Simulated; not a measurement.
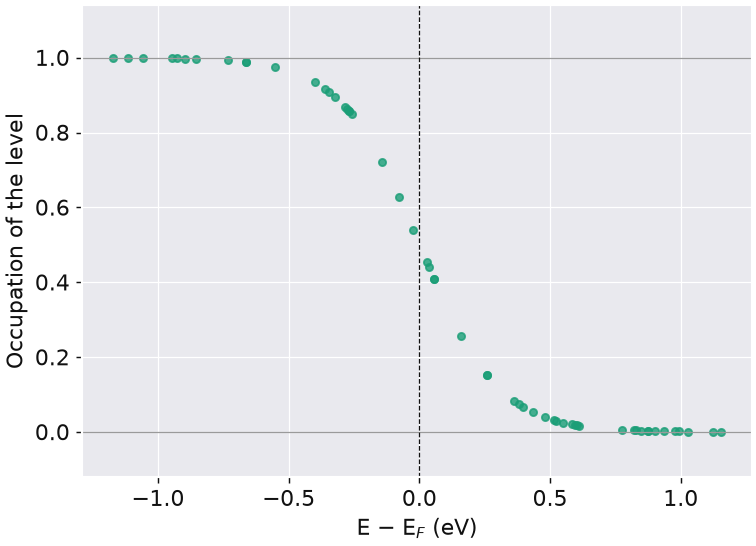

Occupations of the one-electron levels of the k mesh against their energy, from a run on LuC2, space group I4/mmm (No. 139), 3 atoms in the cell, with the program.

### Name the smearing function and its width.

Fermi-Dirac smearing with a width of 0.15 eV. The occupations stay between 0 and 1 and have long exponential tails; the slope at the Fermi level is 1/(4 × width).

Time and hardware: the run behind this (3 atoms in its input) needed 18 s of wall time on one thread of AMD EPYC 9R45 (Zen 5). The host was shared with other jobs. The program was a development build.
